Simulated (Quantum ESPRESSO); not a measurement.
# The band structure of MoSe₂

MoSe₂ in the hexagonal space group P6₃/mmc, with a = 3.288 Å and c = 12.900 Å. These bands were taken from a PBE calculation with spin–orbit coupling by Quantum ESPRESSO (a plane-wave cutoff of 1415 eV). Dots are the computed points. Zero is the top of the valence band.

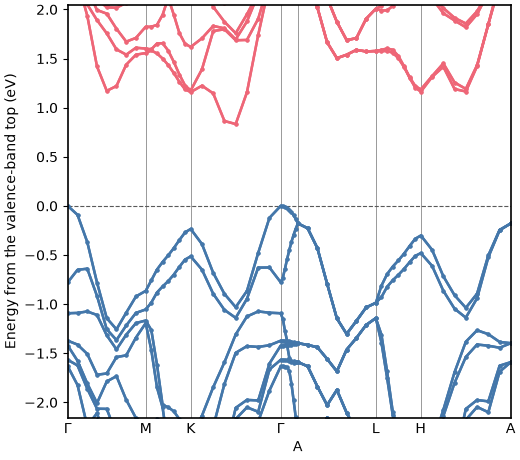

Along this path the valence-band top lies at Γ and the conduction-band bottom between Γ and K (about 50 % of the way from Γ). The gap between them is 0.83 eV and indirect; the smallest vertical gap is 1.39 eV, at K. Gaps from PBE tend to fall short of measured ones, often by a third or more.

```
point  highest filled (eV)  lowest empty (eV)  difference (eV)
    Γ                 0.00               2.34             2.34
    M                −0.86               1.56             2.42
    K                −0.23               1.16             1.39
    A                −0.18               2.36             2.54
    L                −0.99               1.58             2.56
    H                −0.30               1.16             1.46
```

Some of these levels lie outside the frame of the plot.

Measured cost of this study's runs, whether or not they are used above (Quantum ESPRESSO's pw.x, PBE, spin-orbit, MoSe2, 6 atoms, cutoff 104 Ry), all on 8 MPI ranks of Arm Neoverse V2, shared host:

| run | k-mesh | wall time |
| --- | --- | --- |
| SCF | 6×6×2 | 5 min |
| bands at fixed density | – | 4.4 min |

Each time is that of one step. Some steps read the files of earlier runs, which need not all be listed here.

[This study's Quantum ESPRESSO runs used version 7.5.]
